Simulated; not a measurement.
**Geometry relaxation of SiH4O**

The run: geometry relaxation of SiH4O. Method and program: RKS PBE0-D4/def2-TZVP.

Figures and captions count atoms from 1; the log counts them from 0 in places.

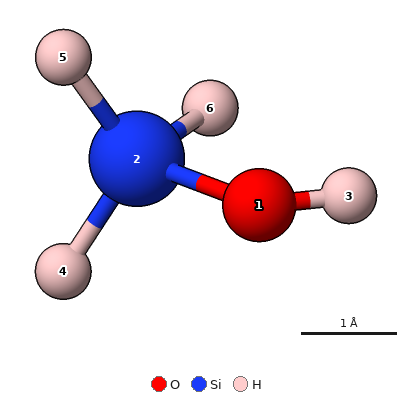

Fig. 1: The structure as given in the input (ball-and-stick view, seen at a tilt; atoms are numbered from 1 in the order of the input). Bond lengths as drawn: H–O 0.97 Å, H–Si 1.47 to 1.48 Å and O–Si 1.73 Å.

Key numbers:

- outcome: converged
- total energy: −9986.2863 eV
- mean-field energy: −9986.2333 eV
- dispersion energy: −0.0530 eV
- SCF solution under orbital rotations: stable
- largest force (length of the vector) at the end: 0.002 eV/Å
- dipole moment: 1.36 D
- hardware: 4 CPU threads, shared host
- wall time: 8 s (CPU time 23 s)
- peak memory: 0.66 GiB

The input:
```yaml
crystal:
  periodic: [false, false, false]
  atoms:
    - {symbol: O, position_ang: [-0.392264, -0.537796, 0.365275]}
    - {symbol: Si, position_ang: [-1.341638, -1.035648, -0.994931]}
    - {symbol: H, position_ang: [-0.363206, -1.012526, 1.211817]}
    - {symbol: H, position_ang: [-2.347918, -0.002723, -1.283095]}
    - {symbol: H, position_ang: [-0.444185, -1.368674, -2.111397]}
    - {symbol: H, position_ang: [-1.979603, -2.257374, -0.447975]}
basis:
  gaussian: {orbitals: def2-TZVP}
hamiltonian: {xc: pbe0, dispersion: d4}
relax: {f_tol: 0.005, max_steps: 200}
```

Launch command:
```bash
dft run in.yaml --threads 4 --pin off --events-out ev --progress --plain --max-ram 46080MiB --backend cpu
```

The program's output:
```
Functional definition: PBE0
  name "PBE0"
  cite "Adamo & Barone, J. Chem. Phys. 110, 6158 (1999) doi:10.1063/1.478522"
  cite "Perdew, Burke & Ernzerhof, Phys. Rev. Lett. 77, 3865 (1996) doi:10.1103/PhysRevLett.77.3865"
  parent pbe
  parameter a = 0.25
  parameter kappa = 0.804
  parameter beta = 0.06672455060314922
  exchange = (1 - a)*pbe_x(kappa = kappa, mu = beta*pi^2/3) + a*exact_x
  correlation = pbe_c(beta = beta)
595 factors; their error is unknown
mean field evaluation 1: about -9981.7895 eV, gradient 5.1e1 eV
mean field evaluation 2: about -9972.3390 eV, gradient 8.7e1 eV
mean field evaluation 4: about -9985.9520 eV, gradient 1.2e0 eV
mean field evaluation 8: about -9985.9936 eV, gradient 1.6e-2 eV
mean field -9985.99356822 eV, -366.9784948827 hartree, gradient 4.3e-5 eV, S^2 0.000000; 0 other end points of the search recorded, 0 dependent functions left out
the calculation of the forces begins
reference -9985.99359451 eV, -366.9784958485 hartree; 13, 13 occupied and 79, 79 virtual orbitals, 595 factors
relax step   1: F+E_penalty+E_count = -9986.04619889 eV  Δ(F+E_penalty+E_count) = +0.000e0 eV  max|allowed force component| = 2.966e0 eV/Å  Δτ_max = 0.0000 Å  (23 SCF iters, accepted)
these checks for a lower state are left out or cut short: starts, cluster_reference, orbital_swaps, neighbouring_geometries, increment
595 factors; their error is unknown
mean field evaluation 16: about -9986.1285 eV, gradient 6.5e-2 eV
mean field -9986.16679674 eV, -366.9848609134 hartree, gradient 9.2e-6 eV, S^2 0.000000; 0 other end points of the search recorded, 0 dependent functions left out
[... from here on the field's lines of each further geometry are left out, up to the last ...]
relax step   2: F+E_penalty+E_count = -9986.21954249 eV  Δ(F+E_penalty+E_count) = -1.733e-1 eV  max|allowed force component| = 1.081e0 eV/Å  Δτ_max = 0.1361 Å  (27 SCF iters, accepted)
relax step   3: F+E_penalty+E_count = -9986.26247625 eV  Δ(F+E_penalty+E_count) = -4.293e-2 eV  max|allowed force component| = 2.168e-1 eV/Å  Δτ_max = 0.0372 Å  (28 SCF iters, accepted)
relax step   4: F+E_penalty+E_count = -9986.26660674 eV  Δ(F+E_penalty+E_count) = -4.130e-3 eV  max|allowed force component| = 2.241e-2 eV/Å  Δτ_max = 0.0247 Å  (27 SCF iters, accepted)
relax step   5: F+E_penalty+E_count = -9986.26688424 eV  Δ(F+E_penalty+E_count) = -2.775e-4 eV  max|allowed force component| = 2.470e-2 eV/Å  Δτ_max = 0.0061 Å  (28 SCF iters, accepted)
relax step   6: F+E_penalty+E_count = -9986.26692879 eV  Δ(F+E_penalty+E_count) = -4.456e-5 eV  max|allowed force component| = 1.859e-2 eV/Å  Δτ_max = 0.0022 Å  (21 SCF iters, accepted)
relax step   7: F+E_penalty+E_count = -9986.26696089 eV  Δ(F+E_penalty+E_count) = -3.210e-5 eV  max|allowed force component| = 6.279e-3 eV/Å  Δτ_max = 0.0027 Å  (20 SCF iters, accepted)
relax step   8: F+E_penalty+E_count = -9986.26696653 eV  Δ(F+E_penalty+E_count) = -5.638e-6 eV  max|allowed force component| = 1.806e-3 eV/Å  Δτ_max = 0.0009 Å  (18 SCF iters, accepted)
relax step   9: F+E_penalty+E_count = -9986.26716211 eV  Δ(F+E_penalty+E_count) = -1.956e-4 eV  max|allowed force component| = 7.639e-2 eV/Å  Δτ_max = 0.0277 Å  (27 SCF iters, accepted)
relax step  10: F+E_penalty+E_count = -9986.26731454 eV  Δ(F+E_penalty+E_count) = -1.524e-4 eV  max|allowed force component| = 1.198e-2 eV/Å  Δτ_max = 0.0042 Å  (28 SCF iters, accepted)
relax step  11: F+E_penalty+E_count = -9986.26756385 eV  Δ(F+E_penalty+E_count) = -2.493e-4 eV  max|allowed force component| = 3.614e-2 eV/Å  Δτ_max = 0.0118 Å  (28 SCF iters, accepted)
relax step  12: F+E_penalty+E_count = -9986.26794498 eV  Δ(F+E_penalty+E_count) = -3.811e-4 eV  max|allowed force component| = 4.703e-2 eV/Å  Δτ_max = 0.0131 Å  (28 SCF iters, accepted)
relax step  13: F+E_penalty+E_count = -9986.26864770 eV  Δ(F+E_penalty+E_count) = -7.027e-4 eV  max|allowed force component| = 4.641e-2 eV/Å  Δτ_max = 0.0184 Å  (27 SCF iters, accepted)
relax step  14: F+E_penalty+E_count = -9986.28157912 eV  Δ(F+E_penalty+E_count) = -1.293e-2 eV  max|allowed force component| = 9.681e-2 eV/Å  Δτ_max = 0.2000 Å  (32 SCF iters, accepted)
relax step  15: F+E_penalty+E_count = -9985.97564115 eV  Δ(F+E_penalty+E_count) = +3.059e-1 eV  max|allowed force component| = 3.112e0 eV/Å  Δτ_max = 0.1986 Å  (31 SCF iters, rejected (line search))
relax step  16: F+E_penalty+E_count = -9986.28578428 eV  Δ(F+E_penalty+E_count) = -4.205e-3 eV  max|allowed force component| = 1.677e-2 eV/Å  Δτ_max = 0.0990 Å  (27 SCF iters, accepted)
relax step  17: F+E_penalty+E_count = -9986.28624744 eV  Δ(F+E_penalty+E_count) = -4.632e-4 eV  max|allowed force component| = 5.851e-3 eV/Å  Δτ_max = 0.0310 Å  (26 SCF iters, accepted)
the calculation of the forces begins
reference -9986.23331596 eV, -366.9873054494 hartree; 13, 13 occupied and 79, 79 virtual orbitals, 595 factors
relax step  18: F+E_penalty+E_count = -9986.28628857 eV  Δ(F+E_penalty+E_count) = -4.112e-5 eV  max|allowed force component| = 1.461e-3 eV/Å  Δτ_max = 0.0096 Å  (27 SCF iters, accepted)
```

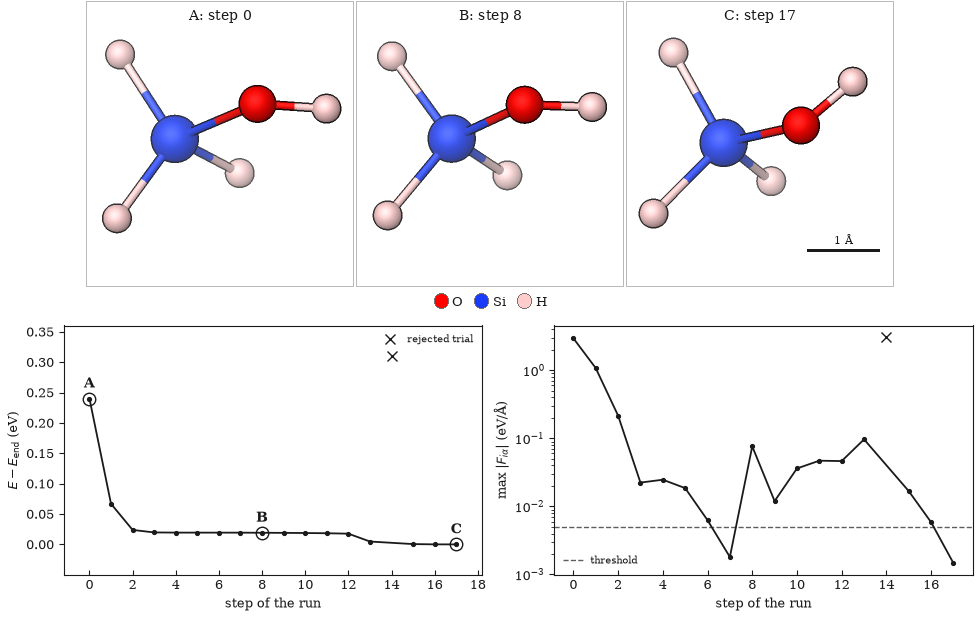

Fig. 2: Frames of the relaxation (ball-and-stick view, seen at a tilt) above the curves, on which the letters mark them (the first geometry is step 0 here and step 1 in the log).

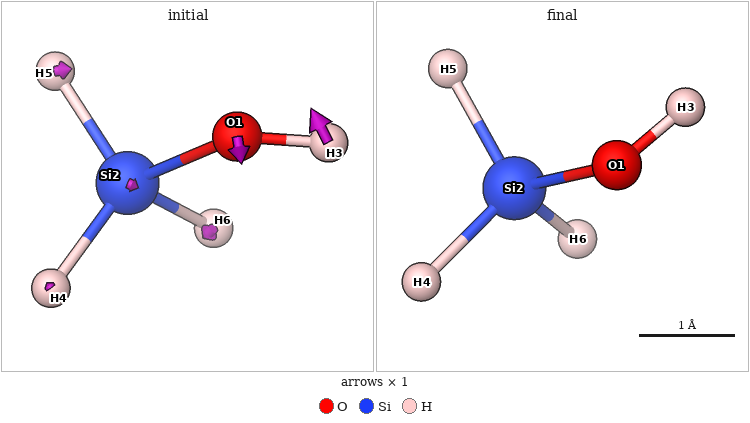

Fig. 3: Before (left) and after (right) the relaxation, at one scale (ball-and-stick view, seen at a tilt). The pink arrows give the displacements, at true length. After 17 geometry steps the energy has fallen by 0.240 eV. Largest force component: 3 eV/Å at the start, 0.0015 eV/Å at the end. The line search rejected the trial step at point 14 (counted from 0) and went back. The atom that moves furthest after the best rigid fit is H3 (0.42 Å). By element the largest moves are H 0.42 Å, O 0.31 Å, Si 0.14 Å. Distances before and after: O1–Si2 1.732 → 1.648 Å, Si2–H5 1.471 → 1.489 Å, O1–H3 0.971 → 0.958 Å, Si2–H4 1.471 → 1.480 Å. Among the angles that change: O1–Si2–H6 100.5° → 111.6°, Si2–O1–H3 124.1° → 117.9°, H4–Si2–H5 115.3° → 109.8°. (Atoms are counted from 1 in the order of the input.)

```
595 factors; their error is unknown
mean field -9986.23328992 eV, -366.9873044925 hartree, gradient 4.4e-5 eV, S^2 0.000000; 1 other end points of the search recorded, 0 dependent functions left out
the calculation of the forces begins
reference -9986.23331596 eV, -366.9873054494 hartree; 13, 13 occupied and 79, 79 virtual orbitals, 595 factors
Total energy: -9986.28631460 eV, -366.9892531137 hartree
Atom 0 at    -0.657389    -0.456470     0.490719 Å, force    -0.001115    -0.000617    -0.000691 eV/Å
Atom 1 at    -1.374003    -1.060407    -0.864727 Å, force     0.000789     0.000219     0.001461 eV/Å
Atom 2 at    -0.030569    -1.014335     0.951998 Å, force     0.000574     0.000311    -0.000745 eV/Å
Atom 3 at    -2.287571    -0.000304    -1.347756 Å, force    -0.000001     0.000127    -0.000098 eV/Å
Atom 4 at    -0.373062    -1.383853    -1.918526 Å, force     0.000096    -0.000080     0.000448 eV/Å
Atom 5 at    -2.146219    -2.299373    -0.572014 Å, force    -0.000344     0.000041    -0.000374 eV/Å
Dipole moment:     0.155532    -0.229433     0.053798 e Å
```

Trajectory as extended XYZ (Å, eV, eV/Å), 18 frames, from step=1 to step=18:
```
6
Properties=species:S:1:pos:R:3:forces:R:3 step=1 energy=-9986.04620
O    -0.3923   -0.5378    0.3653   -0.5839  -0.1515  -1.0892
Si   -1.3416   -1.0356   -0.9949    1.2221  -0.1036   2.9658
H    -0.3632   -1.0125    1.2118   -0.3224   0.1341  -0.9595
H    -2.3479   -0.0027   -1.2831   -0.0245   0.1665  -0.2357
H    -0.4442   -1.3687   -2.1114    0.0226   0.1327  -0.2569
H    -1.9796   -2.2574   -0.4480   -0.3140  -0.1781  -0.4245
6
Properties=species:S:1:pos:R:3:forces:R:3 step=2 energy=-9986.21954
O    -0.3699   -0.4993    0.3534   -0.6857  -0.4114  -0.8969
Si   -1.3387   -1.0812   -0.9137    0.7955   0.4516   1.0811
H    -0.3370   -0.9631    1.1910   -0.1199  -0.0683  -0.1633
H    -2.2952   -0.0126   -1.2850   -0.1040  -0.0283   0.0310
H    -0.4625   -1.3273   -2.0828    0.0093  -0.1102  -0.0177
H    -2.0656   -2.3313   -0.5232    0.1048   0.1665  -0.0343
6
Properties=species:S:1:pos:R:3:forces:R:3 step=3 energy=-9986.26248
O    -0.3788   -0.5009    0.3356   -0.1541  -0.0942  -0.1982
Si   -1.3241   -1.0677   -0.9025    0.2093   0.1601   0.2168
H    -0.3586   -0.9769    1.1640   -0.0375  -0.0511  -0.0024
H    -2.3042   -0.0143   -1.2674   -0.0309  -0.0333  -0.0187
H    -0.4534   -1.3421   -2.0730   -0.0324  -0.0324  -0.0177
H    -2.0496   -2.3129   -0.5169    0.0455   0.0509   0.0203
6
Properties=species:S:1:pos:R:3:forces:R:3 step=4 energy=-9986.26661
O    -0.3804   -0.5017    0.3348    0.0174   0.0176   0.0123
Si   -1.3165   -1.0573   -0.9020    0.0105   0.0052   0.0155
H    -0.3725   -0.9921    1.1553   -0.0121  -0.0201   0.0043
H    -2.3094   -0.0170   -1.2695   -0.0045  -0.0042  -0.0224
H    -0.4557   -1.3470   -2.0760   -0.0141   0.0026  -0.0182
H    -2.0342   -2.2997   -0.5030    0.0028  -0.0011   0.0085
6
Properties=species:S:1:pos:R:3:forces:R:3 step=5 energy=-9986.26688
O    -0.3798   -0.5018    0.3371    0.0244   0.0247   0.0170
Si   -1.3148   -1.0554   -0.9009   -0.0147  -0.0123  -0.0135
H    -0.3750   -0.9961    1.1556   -0.0090  -0.0118  -0.0023
H    -2.3092   -0.0183   -1.2745    0.0000   0.0011  -0.0023
H    -0.4594   -1.3455   -2.0791   -0.0002   0.0011  -0.0023
H    -2.0307   -2.2976   -0.4984   -0.0006  -0.0027   0.0034
6
Properties=species:S:1:pos:R:3:forces:R:3 step=6 energy=-9986.26693
O    -0.3794   -0.5013    0.3378    0.0166   0.0186   0.0091
Si   -1.3144   -1.0549   -0.9008   -0.0118  -0.0114  -0.0084
H    -0.3762   -0.9978    1.1550   -0.0066  -0.0076  -0.0040
H    -2.3092   -0.0184   -1.2757    0.0013   0.0009   0.0016
H    -0.4600   -1.3452   -2.0799    0.0015   0.0006   0.0015
H    -2.0296   -2.2971   -0.4966   -0.0008  -0.0012   0.0001
6
Properties=species:S:1:pos:R:3:forces:R:3 step=7 energy=-9986.26696
O    -0.3789   -0.5002    0.3381    0.0041   0.0063   0.0011
Si   -1.3142   -1.0546   -0.9009   -0.0041  -0.0049  -0.0011
H    -0.3776   -0.9997    1.1537   -0.0019  -0.0019  -0.0028
H    -2.3092   -0.0184   -1.2761    0.0012   0.0001   0.0022
H    -0.4601   -1.3452   -2.0801    0.0011   0.0000   0.0023
H    -2.0288   -2.2967   -0.4951   -0.0005   0.0003  -0.0016
6
Properties=species:S:1:pos:R:3:forces:R:3 step=8 energy=-9986.26697
O    -0.3789   -0.4995    0.3380   -0.0001   0.0005   0.0010
Si   -1.3143   -1.0546   -0.9007   -0.0011  -0.0004  -0.0018
H    -0.3778   -1.0001    1.1529    0.0006   0.0000  -0.0005
H    -2.3092   -0.0184   -1.2758    0.0002   0.0000   0.0007
H    -0.4598   -1.3453   -2.0796    0.0004  -0.0004   0.0007
H    -2.0288   -2.2968   -0.4950    0.0000   0.0002  -0.0001
6
Properties=species:S:1:pos:R:3:forces:R:3 step=9 energy=-9986.26716
O    -0.3981   -0.4857    0.3464   -0.0053  -0.0454   0.0764
Si   -1.3173   -1.0524   -0.8994   -0.0012   0.0011  -0.0021
H    -0.3565   -1.0154    1.1437    0.0037   0.0461  -0.0759
H    -2.3092   -0.0176   -1.2850    0.0025  -0.0003   0.0003
H    -0.4558   -1.3491   -2.0722    0.0011  -0.0022   0.0015
H    -2.0319   -2.2946   -0.4937   -0.0008   0.0006  -0.0002
6
Properties=species:S:1:pos:R:3:forces:R:3 step=10 energy=-9986.26731
O    -0.4012   -0.4844    0.3479   -0.0120  -0.0006   0.0044
Si   -1.3179   -1.0525   -0.8992    0.0009   0.0040   0.0028
H    -0.3531   -1.0161    1.1415    0.0083  -0.0015  -0.0054
H    -2.3090   -0.0174   -1.2854    0.0020   0.0001  -0.0022
H    -0.4547   -1.3497   -2.0706    0.0008  -0.0024  -0.0003
H    -2.0330   -2.2946   -0.4944   -0.0001   0.0004   0.0007
6
Properties=species:S:1:pos:R:3:forces:R:3 step=11 energy=-9986.26756
O    -0.4097   -0.4799    0.3514   -0.0170   0.0320  -0.0320
Si   -1.3196   -1.0519   -0.8986    0.0036   0.0021   0.0040
H    -0.3433   -1.0205    1.1365    0.0140  -0.0323   0.0361
H    -2.3089   -0.0168   -1.2881    0.0018   0.0005  -0.0053
H    -0.4522   -1.3514   -2.0664   -0.0008  -0.0024  -0.0043
H    -2.0351   -2.2942   -0.4951   -0.0016   0.0001   0.0014
6
Properties=species:S:1:pos:R:3:forces:R:3 step=12 energy=-9986.26794
O    -0.4193   -0.4747    0.3556   -0.0228   0.0419  -0.0433
Si   -1.3212   -1.0516   -0.8979    0.0031   0.0053   0.0074
H    -0.3321   -1.0252    1.1315    0.0189  -0.0442   0.0470
H    -2.3085   -0.0164   -1.2912    0.0018   0.0014  -0.0083
H    -0.4497   -1.3530   -2.0623   -0.0005  -0.0037  -0.0051
H    -2.0379   -2.2938   -0.4961   -0.0004  -0.0007   0.0024
6
Properties=species:S:1:pos:R:3:forces:R:3 step=13 energy=-9986.26865
O    -0.4328   -0.4679    0.3615   -0.0297   0.0441  -0.0379
Si   -1.3239   -1.0509   -0.8969    0.0074   0.0044   0.0104
H    -0.3166   -1.0315    1.1241    0.0242  -0.0464   0.0433
H    -2.3082   -0.0154   -1.2955    0.0016   0.0017  -0.0114
H    -0.4462   -1.3556   -2.0560   -0.0014  -0.0036  -0.0078
H    -2.0413   -2.2934   -0.4975   -0.0021  -0.0002   0.0034
6
Properties=species:S:1:pos:R:3:forces:R:3 step=14 energy=-9986.28158
O    -0.5784   -0.4352    0.4371    0.0333  -0.0887   0.0902
Si   -1.3523   -1.0548   -0.8794   -0.0053   0.0265  -0.0104
H    -0.1395   -1.0466    1.0323   -0.0323   0.0711  -0.0968
H    -2.2946   -0.0058   -1.3323   -0.0033  -0.0043  -0.0104
H    -0.4065   -1.3751   -1.9838    0.0043  -0.0080   0.0226
H    -2.0975   -2.2972   -0.5341    0.0032   0.0034   0.0049
6
Properties=species:S:1:pos:R:3:forces:R:3 step=15 energy=-9985.97564 accepted=F
O    -0.7202   -0.4136    0.5114    3.1118  -2.6732   1.6074
Si   -1.3823   -1.0568   -0.8626   -0.0664   0.0574  -0.0488
H     0.0366   -1.0541    0.9409   -3.0094   2.5763  -1.6541
H    -2.2846    0.0042   -1.3692   -0.0250  -0.0511  -0.0345
H    -0.3651   -1.3938   -1.9079   -0.0353   0.0483   0.1436
H    -2.1533   -2.3005   -0.5728    0.0243   0.0422  -0.0135
6
Properties=species:S:1:pos:R:3:forces:R:3 step=16 energy=-9986.28578
O    -0.6363   -0.4476    0.4751   -0.0025   0.0017   0.0067
Si   -1.3684   -1.0563   -0.8698    0.0061  -0.0109   0.0143
H    -0.0614   -1.0285    0.9742    0.0027   0.0053  -0.0113
H    -2.2910    0.0000   -1.3445    0.0048  -0.0046  -0.0030
H    -0.3830   -1.3843   -1.9361    0.0057   0.0095  -0.0057
H    -2.1285   -2.2981   -0.5592   -0.0168  -0.0011  -0.0010
6
Properties=species:S:1:pos:R:3:forces:R:3 step=17 energy=-9986.28625
O    -0.6525   -0.4542    0.4869   -0.0006  -0.0008   0.0024
Si   -1.3726   -1.0598   -0.8659   -0.0028   0.0059   0.0015
H    -0.0378   -1.0178    0.9573    0.0020   0.0012  -0.0022
H    -2.2882   -0.0003   -1.3471    0.0022  -0.0032   0.0000
H    -0.3754   -1.3837   -1.9229    0.0023  -0.0006  -0.0010
H    -2.1425   -2.2990   -0.5687   -0.0031  -0.0024  -0.0007
6
Properties=species:S:1:pos:R:3:forces:R:3 step=18 energy=-9986.28629
O    -0.6574   -0.4565    0.4907   -0.0011  -0.0006  -0.0007
Si   -1.3740   -1.0604   -0.8647    0.0008   0.0002   0.0015
H    -0.0306   -1.0143    0.9520    0.0006   0.0003  -0.0007
H    -2.2876   -0.0003   -1.3478    0.0000   0.0001  -0.0001
H    -0.3731   -1.3839   -1.9185    0.0001  -0.0001   0.0004
H    -2.1462   -2.2994   -0.5720   -0.0003   0.0000  -0.0004
```

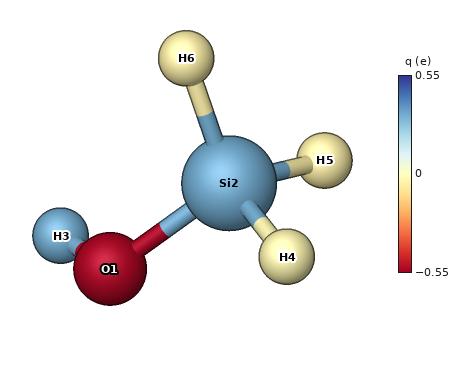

Fig. 4: Mulliken charges, as the colour of each atom (ball-and-stick view, seen at a tilt; atoms are numbered from 1 in the order of the input; Mulliken charges depend strongly on the basis). By element: O −0.53, Si +0.33 and H −0.05 to +0.32 e.

Hardware: 4 threads of AMD EPYC 7R13. The machine was shared, and the program was a development build.
